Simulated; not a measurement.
Consider EuMg2Bi2, space group P-3m1.

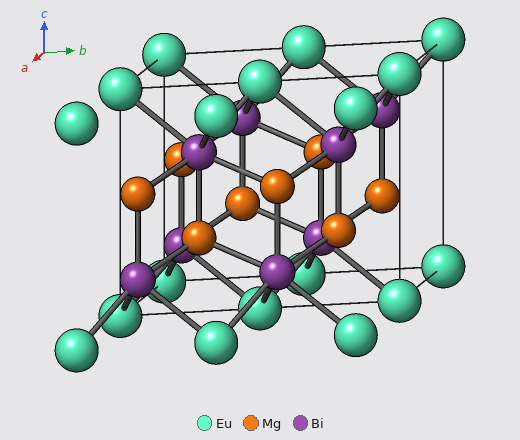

The structure (europium green, magnesium orange, bismuth purple). Bonds to atoms that aren't drawn are left out. 2×1×1 cells are drawn. Some periodic images of atoms are drawn too.

```xyz
10
Lattice="4.7716 0.0000 0.0000 -4.7716 8.2647 0.0000 0.0000 0.0000 7.8365" Properties=species:S:1:pos:R:3 pbc="T T T"
Eu    0.0000    0.0000    0.0000
Eu   -2.3858    4.1323    0.0000
Mg    2.3858    1.3774    4.9182
Mg    0.0000    5.5098    4.9182
Mg    0.0000    2.7549    2.9183
Mg   -2.3858    6.8872    2.9183
Bi    2.3858    1.3774    1.9585
Bi    0.0000    5.5098    1.9585
Bi    0.0000    2.7549    5.8780
Bi   -2.3858    6.8872    5.8780
```

Computed with an electronic-structure code: PBE with U = 6 eV on Eu f; plane-wave spin-polarised DFT, collinear, default PAW files, self-consistent single point. Run with cutoff 420 eV, 8×4×6 k-mesh, Fermi-Dirac occupations, smearing width 0.15 eV, search for lower states off, initial order antiferro q=(0,1/2,0) +-, supercell matrix ([1, 0, 0], [0, 2, 0], [0, 0, 1]), start orbitals atoms, starting moments 7 -7 0 0 0 0 0 0 0 0 μB. Functional: PBE with U = 6 eV on Eu f. The cell is a database entry; whether it is the phase that this substance takes at low temperature was not checked, so the results belong to this structure alone. The program's own search for lower states was off in the run that this rests on. The 4f shell is half filled, so it carries no orbital moment to first order.

**Question.** Give the site moment at this level of theory.

By Hund's rule a half-filled 4f shell holds seven parallel spins, so Eu carries about 7 μB. Opposed moments of equal size cancel, so the cell has no net moment. Symmetry leaves 3 kinds of site among the 10 atoms, and equivalent atoms carry values of equal size. Of the site moment by atom, the largest in size is 6.96 μB, on Eu1.

Site moment by atom:

| atom | site moment (μB) |
| --- | --- |
| Eu1 | 6.96 |
| Eu2 | -6.96 |
| Mg3 | 0.00 |
| Mg4 | 0.00 |
| Mg5 | 0.00 |
| Mg6 | 0.00 |
| Bi7 | 0.00 |
| Bi8 | 0.00 |
| Bi9 | 0.00 |
| Bi10 | 0.00 |

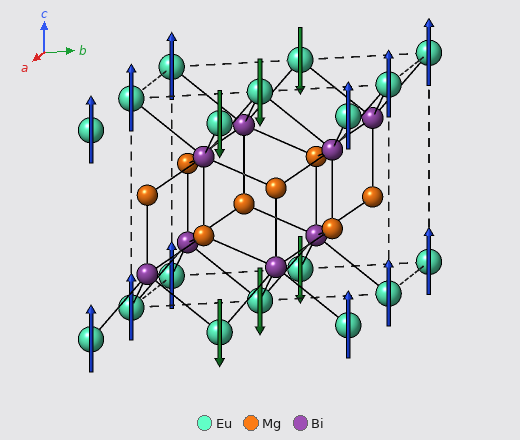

Site moment as arrows, the longest 6.96 μB. Up and down stand for the sign. Arrows give size and sign along the axis of quantisation, drawn up and down the page. The two directions have two colours.

Run time: 75 s on 4 threads of Intel Xeon 6975P-C (Granite Rapids), shared host (SCF, PBE+U, spin-polarised, EuMg2Bi2, 10 atoms, k-mesh 8×4×6, cutoff 420 eV).

[Logs and program files are shortened in this print: banners, set-up blocks, solver, clock and traceback lines can be left out without a mark of their own.]

[Logs are printed without paths, hosts, clocks, repeated set-up lines and the standing remarks that a program may print on its own settings, such as how far it seeks lower states.]

[Hosts, paths, dates, database ids (printed as entryN), source tags and the programs' standing remarks are cut or masked in the printed files.]

[Where a cell is said to come from a database of computed structures, the database is the Materials Project.]
